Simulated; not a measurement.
**AlBH4O2: single points with varied inputs**

How do the results and run time of AlBH4O2 respond when the settings are drawn wide?

Program: an electronic-structure code, Gaussian basis. Level of theory: the settings change from run to run. These are calculated values, not measurements.

## Step 1: The relaxed structure

The structure was relaxed beforehand with PBE0-D4 in a triple-zeta def2 set.

SMILES `B[O][AlH][OH]`, 8 atoms, charge 0, spin multiplicity 1.

Atoms are counted from 1 here; the program's logs count them from 0.

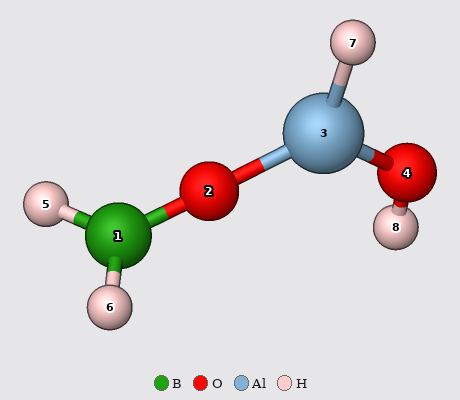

The geometry (boron green, oxygen red, aluminium light blue, hydrogen pink); atoms are numbered from 1 in the order of the file.

## Step 2: r2SCAN50/def2-TZVPD

This run has coordinates scaled by 1.05, D3(BJ) dispersion.

Contents of in.yaml:

```yaml
crystal:
  periodic: [false, false, false]
  atoms:
    - {symbol: B, position_ang: [-0.420698, 1.843243, -0.157555]}
    - {symbol: O, position_ang: [0.090732, 0.540706, -0.132183]}
    - {symbol: Al, position_ang: [0.763894, -1.093745, -0.113778]}
    - {symbol: O, position_ang: [-0.193662, -2.451105, 0.495045]}
    - {symbol: H, position_ang: [-1.046065, 2.249300, -1.179454]}
    - {symbol: H, position_ang: [-0.255095, 2.599241, 0.843081]}
    - {symbol: H, position_ang: [2.287146, -1.359914, -0.663919]}
    - {symbol: H, position_ang: [-1.129442, -2.387576, 0.850279]}
basis:
  gaussian: {orbitals: def2-TZVPD}
hamiltonian: {xc: {name: r2SCAN50}, dispersion: d3bj}
output: {forces: true}
```

On the command line:

```sh
> dft run in.yaml --threads 2 --pin off --events-out ev --progress --plain --max-ram 4352MiB
```

What it wrote:

```text
Warning: the engine holds no damping parameters fitted to this dispersion correction and functional, so the run takes those fitted to r2scan50 beside the three-body term, which d3bj leaves out (hamiltonian.dispersion, under Limitations)
Functional definition: r2SCAN50
  name "r2SCAN50"
  cite "Bursch, Neugebauer, Ehlert & Grimme, J. Chem. Phys. 156, 134105 (2022) doi:10.1063/5.0086040"
  cite "Furness, Kaplan, Ning, Perdew & Sun, J. Phys. Chem. Lett. 11, 8208 (2020) doi:10.1021/acs.jpclett.0c02405"
  cite "Furness, Kaplan, Ning, Perdew & Sun, J. Phys. Chem. Lett. 11, 9248 (2020) doi:10.1021/acs.jpclett.0c03077"
  parent r2scan
  parameter a = 0.5
  parameter k0 = 0.174
  parameter k1 = 0.065
  parameter a1 = 4.9479
  exchange = (1 - a)*r2scan_x(k0 = k0, k1 = k1, a1 = a1) + a*exact_x
  correlation = r2scan_c
1135 factors; their error is unknown
mean field evaluation 1: about -11425.9401 eV, gradient 6.5e1 eV
mean field evaluation 2: about -11420.5927 eV, gradient 8.5e1 eV
mean field evaluation 4: about -11433.0599 eV, gradient 1.7e0 eV
mean field evaluation 8: about -11433.0643 eV, gradient 1.8e-2 eV
mean field evaluation 16: about -11433.1150 eV, gradient 4.8e-5 eV
mean field -11433.11496261 eV, -420.1592252322 hartree, gradient 4.8e-5 eV, S^2 0.000000; 0 other end points of the search recorded, 0 dependent functions left out
the calculation of the forces begins
reference -11433.11497445 eV, -420.1592256672 hartree; 19, 19 occupied and 177, 177 virtual orbitals, 1135 factors
Total energy: -11433.15380945 eV, -420.1606528273 hartree
Atom 0 at    -0.420698     1.843243    -0.157555 Å, force     0.621415    -1.603393     0.034290 eV/Å
Atom 1 at     0.090732     0.540706    -0.132183 Å, force    -0.243903     0.665760    -0.021288 eV/Å
Atom 2 at     0.763894    -1.093745    -0.113778 Å, force    -1.257526     0.344528     0.432717 eV/Å
Atom 3 at    -0.193662    -2.451105     0.495045 Å, force    -1.174264     1.873365     0.136408 eV/Å
Atom 4 at    -1.046065     2.249300    -1.179454 Å, force     0.754028    -0.532611     1.191574 eV/Å
Atom 5 at    -0.255095     2.599241     0.843081 Å, force    -0.167907    -0.940552    -1.165897 eV/Å
Atom 6 at     2.287146    -1.359914    -0.663919 Å, force    -1.142503     0.185221     0.415124 eV/Å
Atom 7 at    -1.129442    -2.387576     0.850279 Å, force     2.610660     0.007683    -1.022930 eV/Å
Dipole moment:    -0.093489    -0.021612     0.040259 e Å
```

Run time: 8 s. Hardware: 2 threads of Intel Xeon Platinum 8259CL at 2.50GHz, shared host; peak memory 0.47 GiB.

Largest force 2.804 eV/Å, dipole 0.50 D.

## Step 3: PBE/6-31++G**

This run has atoms shaken by 0.08 Å.

Contents of in.yaml:

```yaml
crystal:
  periodic: [false, false, false]
  atoms:
    - {symbol: B, position_ang: [-0.390619, 1.875409, -0.024146]}
    - {symbol: O, position_ang: [0.046363, 0.407793, -0.085953]}
    - {symbol: Al, position_ang: [0.631667, -0.927398, -0.046137]}
    - {symbol: O, position_ang: [-0.129428, -2.353619, 0.530113]}
    - {symbol: H, position_ang: [-1.057032, 1.936223, -1.165690]}
    - {symbol: H, position_ang: [-0.265053, 2.522041, 0.799069]}
    - {symbol: H, position_ang: [2.295833, -1.216801, -0.652875]}
    - {symbol: H, position_ang: [-1.127825, -2.373514, 0.923294]}
basis:
  gaussian: {orbitals: "6-31++G**"}
hamiltonian: {xc: {name: PBE}}
```

Same command.

What it wrote:

```text
Functional definition: PBE
  name "PBE"
  cite "Perdew, Burke & Ernzerhof, Phys. Rev. Lett. 77, 3865 (1996) doi:10.1103/PhysRevLett.77.3865"
  parent pbe
  parameter kappa = 0.804
  parameter beta = 0.06672455060314922
  exchange = pbe_x(kappa = kappa, mu = beta*pi^2/3)
  correlation = pbe_c(beta = beta)
962 factors; their error is unknown
mean field evaluation 1: about -11407.6738 eV, gradient 9.3e1 eV
mean field evaluation 2: about -11260.2054 eV, gradient 2.4e2 eV
mean field evaluation 4: about -11422.2826 eV, gradient 2.2e1 eV
mean field evaluation 8: about -11423.3796 eV, gradient 1.2e-1 eV
mean field evaluation 16: about -11423.3148 eV, gradient 3.5e-4 eV
mean field -11423.31477731 eV, -419.7990750654 hartree, gradient 5.4e-5 eV, S^2 0.000000; 0 other end points of the search recorded, 0 dependent functions left out
reference -11423.31486935 eV, -419.7990784477 hartree; 19, 19 occupied and 85, 85 virtual orbitals, 962 factors
Total energy: -11423.31486935 eV, -419.7990784477 hartree
```

It took 1.6 s on 2 threads of Intel Xeon Platinum 8259CL at 2.50GHz, shared host.

## Step 4: PBE0/aug-pcseg-2

This run has high accuracy.

Contents of in.yaml:

```yaml
crystal:
  periodic: [false, false, false]
  atoms:
    - {symbol: B, position_ang: [-0.400665, 1.755470, -0.150053]}
    - {symbol: O, position_ang: [0.086412, 0.514958, -0.125889]}
    - {symbol: Al, position_ang: [0.727518, -1.041662, -0.108360]}
    - {symbol: O, position_ang: [-0.184440, -2.334386, 0.471471]}
    - {symbol: H, position_ang: [-0.996253, 2.142191, -1.123289]}
    - {symbol: H, position_ang: [-0.242948, 2.475468, 0.802935]}
    - {symbol: H, position_ang: [2.178235, -1.295157, -0.632304]}
    - {symbol: H, position_ang: [-1.075659, -2.273882, 0.809789]}
basis:
  gaussian: {orbitals: aug-pcseg-2}
hamiltonian: {xc: {name: PBE0}}
accuracy: high
output: {forces: true}
```

Launched as before.

What it wrote:

```text
Functional definition: PBE0
  name "PBE0"
  cite "Adamo & Barone, J. Chem. Phys. 110, 6158 (1999) doi:10.1063/1.478522"
  cite "Perdew, Burke & Ernzerhof, Phys. Rev. Lett. 77, 3865 (1996) doi:10.1103/PhysRevLett.77.3865"
  parent pbe
  parameter a = 0.25
  parameter kappa = 0.804
  parameter beta = 0.06672455060314922
  exchange = (1 - a)*pbe_x(kappa = kappa, mu = beta*pi^2/3) + a*exact_x
  correlation = pbe_c(beta = beta)
4333 factors; integrals over basis functions are off by at most 3.3e-9 eV
mean field evaluation 1: about -11419.1468 eV, gradient 8.0e1 eV
mean field evaluation 2: about -11394.1369 eV, gradient 1.4e2 eV
mean field evaluation 4: about -11429.7651 eV, gradient 4.2e0 eV
mean field evaluation 8: about -11429.9159 eV, gradient 3.8e-1 eV
mean field evaluation 16: about -11429.9163 eV, gradient 1.5e-5 eV
mean field -11429.91630730 eV, -420.0416768178 hartree, gradient 5.8e-8 eV, S^2 0.000000; 0 other end points of the search recorded, 0 dependent functions left out
the calculation of the forces begins
reference -11429.91631179 eV, -420.0416769828 hartree; 19, 19 occupied and 261, 261 virtual orbitals, 4333 factors
Total energy: -11429.91631179 eV, -420.0416769828 hartree
Atom 0 at    -0.400665     1.755470    -0.150053 Å, force     0.008159    -0.027879     0.001725 eV/Å
Atom 1 at     0.086412     0.514958    -0.125889 Å, force    -0.017285     0.041620    -0.000605 eV/Å
Atom 2 at     0.727518    -1.041662    -0.108360 Å, force     0.036477     0.017879    -0.017306 eV/Å
Atom 3 at    -0.184440    -2.334386     0.471471 Å, force    -0.105315     0.017398     0.038214 eV/Å
Atom 4 at    -0.996253     2.142191    -1.123289 Å, force     0.013390    -0.005030     0.022732 eV/Å
Atom 5 at    -0.242948     2.475468     0.802935 Å, force    -0.004523    -0.012958    -0.023086 eV/Å
Atom 6 at     2.178235    -1.295157    -0.632304 Å, force    -0.016518    -0.002652     0.006931 eV/Å
Atom 7 at    -1.075659    -2.273882     0.809789 Å, force     0.085614    -0.028379    -0.028604 eV/Å
Dipole moment:    -0.115734    -0.064753     0.056437 e Å
```

It took 61 s on 2 threads of Intel Xeon Platinum 8259CL at 2.50GHz, shared host; peak memory 2.3 GiB.

Largest force 0.113 eV/Å, dipole 0.69 D.

## Step 5: CCSD(T)/cc-pVTZ

This run has the search for lower states set to off.

in.yaml: that of step 4 with these lines changed.

```diff
@@ -12,5 +12,5 @@
 basis:
-  gaussian: {orbitals: aug-pcseg-2}
-hamiltonian: {xc: {name: PBE0}}
-accuracy: high
-output: {forces: true}
+  gaussian: {orbitals: cc-pVTZ}
+hamiltonian: {xc: {name: HF}}
+correlation: {method: ccsd_t}
+scf: {lower_state_search: off}
```

Same command.

What it wrote:

```text
Functional definition: HF
  name "HF"
  cite "Fock, Z. Phys. 61, 126 (1930) doi:10.1007/BF01340294"
  parent pbe
  exchange = exact_x
  correlation = 0
these checks for a lower state are left out or cut short: stability, starts, cluster_reference, orbital_swaps, neighbouring_geometries, increment
1065 factors; integrals over basis functions are off by at most 1.4e-3 eV
mean field evaluation 1: about -11393.3701 eV, gradient 5.2e1 eV
mean field evaluation 2: about -11393.5006 eV, gradient 5.3e1 eV
mean field evaluation 4: about -11398.5062 eV, gradient 2.9e0 eV
mean field evaluation 8: about -11398.5551 eV, gradient 2.3e-1 eV
mean field -11398.55526819 eV, -418.8891798878 hartree, gradient 1.7e-6 eV, S^2 0.000000; 0 other end points of the search recorded, 0 dependent functions left out
8 core orbitals not correlated: weight in the atoms' cores, before any rotation towards them, 1.000 or more for the frozen orbitals, at most 0.000 for the correlated occupied ones
reference -11398.55526819 eV, -418.8891798878 hartree; 11, 11 occupied and 161, 161 virtual orbitals, 1065 factors
second order -17.86607035 eV of doubles, -0.00000000 eV of singles
cycle   1  -17.94248087 eV  change   -7.6e-2 eV  update   9.6e-2
cycle   2  -18.38626109 eV  change   -4.4e-1 eV  update   2.9e-2
cycle   3  -18.50260631 eV  change   -1.2e-1 eV  update   1.6e-2
cycle   4  -18.48465652 eV  change    1.8e-2 eV  update   4.1e-3
cycle   5  -18.48441395 eV  change    2.4e-4 eV  update   2.0e-3
cycle   6  -18.48530724 eV  change   -8.9e-4 eV  update   5.4e-4
cycle   7  -18.48498275 eV  change    3.2e-4 eV  update   2.0e-4
cycle   8  -18.48490986 eV  change    7.3e-5 eV  update   6.0e-5
cycle   9  -18.48492900 eV  change   -1.9e-5 eV  update   2.5e-5
perturbative correction -0.62684168 eV, -0.0230360070 hartree
Total energy: -11417.66703888 eV, -419.5915245060 hartree
Checks for a lower state left out: stability, starts, cluster_reference, orbital_swaps, neighbouring_geometries, increment
```

It took 30 s on 2 threads of Intel Xeon Platinum 8259CL at 2.50GHz, shared host; peak memory 1.7 GiB.

T1 0.014.

## Step 6: B2GP-PLYP/def2-TZVP

Options: coordinates scaled by 1.25, density fitting with def2-universal-jkfit, the search for lower states set to full.

Contents of in.yaml:

```yaml
crystal:
  periodic: [false, false, false]
  atoms:
    - {symbol: B, position_ang: [-0.500831, 2.194337, -0.187566]}
    - {symbol: O, position_ang: [0.108015, 0.643698, -0.157361]}
    - {symbol: Al, position_ang: [0.909397, -1.302077, -0.135450]}
    - {symbol: O, position_ang: [-0.230550, -2.917982, 0.589339]}
    - {symbol: H, position_ang: [-1.245316, 2.677738, -1.404112]}
    - {symbol: H, position_ang: [-0.303685, 3.094335, 1.003668]}
    - {symbol: H, position_ang: [2.722793, -1.618946, -0.790380]}
    - {symbol: H, position_ang: [-1.344573, -2.842353, 1.012236]}
basis:
  gaussian: {orbitals: def2-TZVP, fitting: {mean_field: def2-universal-jkfit}}
hamiltonian: {xc: {name: B2GP-PLYP}}
scf: {lower_state_search: full}
output: {forces: true}
```

Launched as before.

What it wrote:

```text
Functional definition: B2GP-PLYP
  name "B2GP-PLYP"
  cite "Karton, Tarnopolsky, Lamère, Schatz & Martin, J. Phys. Chem. A 112, 12868 (2008) doi:10.1021/jp801805p"
  cite "Becke, Phys. Rev. A 38, 3098 (1988) doi:10.1103/PhysRevA.38.3098"
  cite "Lee, Yang & Parr, Phys. Rev. B 37, 785 (1988) doi:10.1103/PhysRevB.37.785"
  parameter a = 0.65
  parameter c = 0.36
  exchange = (1 - a)*b88_x + a*exact_x
  correlation = (1 - c)*lyp_c + c*(mp2_os + mp2_ss)
429 factors; integrals over basis functions are off by at most 8.9e-1 eV
mean field evaluation 1: about -11405.2553 eV, gradient 6.9e1 eV
mean field evaluation 2: about -11405.2564 eV, gradient 6.9e1 eV
mean field evaluation 4: about -11414.4031 eV, gradient 5.5e0 eV
mean field evaluation 8: about -11414.4937 eV, gradient 1.5e-1 eV
mean field evaluation 16: about -11414.4938 eV, gradient 2.2e-5 eV
mean field -11414.49382879 eV, -419.4749111864 hartree, gradient 5.4e-6 eV, S^2 0.000000; 0 other end points of the search recorded, 0 dependent functions left out
8 core orbitals not correlated: weight in the atoms' cores, before any rotation towards them, 1.000 or more for the frozen orbitals, at most 0.000 for the correlated occupied ones
reference -11414.49397176 eV, -419.4749164403 hartree; 11, 11 occupied and 135, 135 virtual orbitals, 429 factors
second order -22.10526631 eV of doubles, -0.00000000 eV of singles
the calculation of the forces begins
Total energy: -11422.45186763 eV, -419.7673637195 hartree
Atom 0 at    -0.500831     2.194337    -0.187566 Å, force     0.917396    -2.361583     0.049174 eV/Å
Atom 1 at     0.108015     0.643698    -0.157361 Å, force    -0.664334     1.918029    -0.073938 eV/Å
Atom 2 at     0.909397    -1.302077    -0.135450 Å, force    -1.815931     0.584672     0.609444 eV/Å
Atom 3 at    -0.230550    -2.917982     0.589339 Å, force    -2.637053     3.005643     0.513582 eV/Å
Atom 4 at    -1.245316     2.677738    -1.404112 Å, force     1.957585    -1.414925     3.075097 eV/Å
Atom 5 at    -0.303685     3.094335     1.003668 Å, force    -0.420020    -2.467076    -3.004723 eV/Å
Atom 6 at     2.722793    -1.618946    -0.790380 Å, force    -2.788092     0.456647     1.012286 eV/Å
Atom 7 at    -1.344573    -2.842353     1.012236 Å, force     5.450448     0.278592    -2.180922 eV/Å
Dipole moment:     0.036021    -0.046840    -0.006098 e Å
```

It took 7 s on 2 threads of Intel Xeon Platinum 8259CL at 2.50GHz, shared host; peak memory 0.26 GiB.

Largest force 5.877 eV/Å, dipole 0.29 D.

## Step 7: B3LYP/STO-3G

Options: D3(BJ) dispersion.

Contents of in.yaml:

```yaml
crystal:
  periodic: [false, false, false]
  atoms:
    - {symbol: B, position_ang: [-0.400665, 1.755470, -0.150053]}
    - {symbol: O, position_ang: [0.086412, 0.514958, -0.125889]}
    - {symbol: Al, position_ang: [0.727518, -1.041662, -0.108360]}
    - {symbol: O, position_ang: [-0.184440, -2.334386, 0.471471]}
    - {symbol: H, position_ang: [-0.996253, 2.142191, -1.123289]}
    - {symbol: H, position_ang: [-0.242948, 2.475468, 0.802935]}
    - {symbol: H, position_ang: [2.178235, -1.295157, -0.632304]}
    - {symbol: H, position_ang: [-1.075659, -2.273882, 0.809789]}
basis:
  gaussian: {orbitals: STO-3G}
hamiltonian: {xc: {name: B3LYP}, dispersion: d3bj}
```

Same command.

What it wrote:

```text
Functional definition: B3LYP
  name "B3LYP"
  cite "Stephens, Devlin, Chabalowski & Frisch, J. Phys. Chem. 98, 11623 (1994) doi:10.1021/j100096a001"
  cite "Becke, Phys. Rev. A 38, 3098 (1988) doi:10.1103/PhysRevA.38.3098"
  cite "Lee, Yang & Parr, Phys. Rev. B 37, 785 (1988) doi:10.1103/PhysRevB.37.785"
  cite "Vosko, Wilk & Nusair, Can. J. Phys. 58, 1200 (1980) doi:10.1139/p80-159"
  parameter a0 = 0.2
  parameter ax = 0.72
  parameter ac = 0.81
  exchange = (1 - a0 - ax)*slater_x + ax*b88_x + a0*exact_x
  correlation = (1 - ac)*vwn_rpa_c + ac*lyp_c
358 factors; integrals over basis functions are off by at most 4.1e-5 eV
mean field evaluation 1: about -11287.3619 eV, gradient 3.0e1 eV
mean field evaluation 2: about -11283.8936 eV, gradient 4.8e1 eV
mean field evaluation 4: about -11290.3628 eV, gradient 2.6e0 eV
mean field evaluation 8: about -11290.3305 eV, gradient 1.5e-2 eV
mean field -11290.33047955 eV, -414.9119922627 hartree, gradient 5.5e-5 eV, S^2 0.000000; 0 other end points of the search recorded, 0 dependent functions left out
reference -11290.33066365 eV, -414.9119990283 hartree; 19, 19 occupied and 9, 9 virtual orbitals, 358 factors
Total energy: -11290.52381849 eV, -414.9190973376 hartree
```

Run time: 0.7 s. Hardware: 2 threads of Intel Xeon Platinum 8259CL at 2.50GHz, shared host.

## Step 8: PBE0/ANO-RCC-VTZP

This run has coordinates scaled by 0.96.

Contents of in.yaml:

```yaml
crystal:
  periodic: [false, false, false]
  atoms:
    - {symbol: B, position_ang: [-0.384638, 1.685251, -0.144050]}
    - {symbol: O, position_ang: [0.082955, 0.494360, -0.120853]}
    - {symbol: Al, position_ang: [0.698417, -0.999995, -0.104025]}
    - {symbol: O, position_ang: [-0.177062, -2.241010, 0.452612]}
    - {symbol: H, position_ang: [-0.956403, 2.056503, -1.078358]}
    - {symbol: H, position_ang: [-0.233230, 2.376449, 0.770817]}
    - {symbol: H, position_ang: [2.091105, -1.243350, -0.607012]}
    - {symbol: H, position_ang: [-1.032632, -2.182927, 0.777398]}
basis:
  gaussian: {orbitals: ANO-RCC-VTZP}
hamiltonian: {xc: {name: PBE0}}
output: {forces: true}
```

Launched as before.

What it wrote:

```text
Functional definition: PBE0
  name "PBE0"
  cite "Adamo & Barone, J. Chem. Phys. 110, 6158 (1999) doi:10.1063/1.478522"
  cite "Perdew, Burke & Ernzerhof, Phys. Rev. Lett. 77, 3865 (1996) doi:10.1103/PhysRevLett.77.3865"
  parent pbe
  parameter a = 0.25
  parameter kappa = 0.804
  parameter beta = 0.06672455060314922
  exchange = (1 - a)*pbe_x(kappa = kappa, mu = beta*pi^2/3) + a*exact_x
  correlation = pbe_c(beta = beta)
1323 factors; their error is unknown
mean field evaluation 1: about -11434.8729 eV, gradient 7.8e1 eV
mean field evaluation 2: about -11416.3296 eV, gradient 1.3e2 eV
mean field evaluation 4: about -11444.6754 eV, gradient 2.7e0 eV
mean field evaluation 8: about -11444.6883 eV, gradient 7.5e-2 eV
mean field evaluation 16: about -11444.6952 eV, gradient 5.8e-5 eV
mean field -11444.69516136 eV, -420.5847896871 hartree, gradient 5.8e-5 eV, S^2 0.000000; 0 other end points of the search recorded, 0 dependent functions left out
the calculation of the forces begins
reference -11444.69521057 eV, -420.5847914953 hartree; 19, 19 occupied and 161, 161 virtual orbitals, 1323 factors
Total energy: -11444.69521057 eV, -420.5847914953 hartree
Relativity: scalar
Atom 0 at    -0.384638     1.685251    -0.144050 Å, force    -0.653301     1.666311    -0.032651 eV/Å
Atom 1 at     0.082955     0.494360    -0.120853 Å, force     0.179679    -0.530912     0.022801 eV/Å
Atom 2 at     0.698417    -0.999995    -0.104025 Å, force     1.509663    -0.297873    -0.539314 eV/Å
Atom 3 at    -0.177062    -2.241010     0.452612 Å, force     0.617850    -1.882856     0.082960 eV/Å
Atom 4 at    -0.956403     2.056503    -1.078358 Å, force    -0.642167     0.467336    -1.007532 eV/Å
Atom 5 at    -0.233230     2.376449     0.770817 Å, force     0.136643     0.811986     0.983970 eV/Å
Atom 6 at     2.091105    -1.243350    -0.607012 Å, force     0.984489    -0.165240    -0.356728 eV/Å
Atom 7 at    -1.032632    -2.182927     0.777398 Å, force    -2.132856    -0.068752     0.846495 eV/Å
Dipole moment:    -0.141371    -0.073307     0.067960 e Å
```

Run time: 12 s. Hardware: 2 threads of Intel Xeon Platinum 8259CL at 2.50GHz, shared host; peak memory 0.53 GiB.

Largest force 2.296 eV/Å, dipole 0.83 D.

(Part 1 of 2 ends here.)
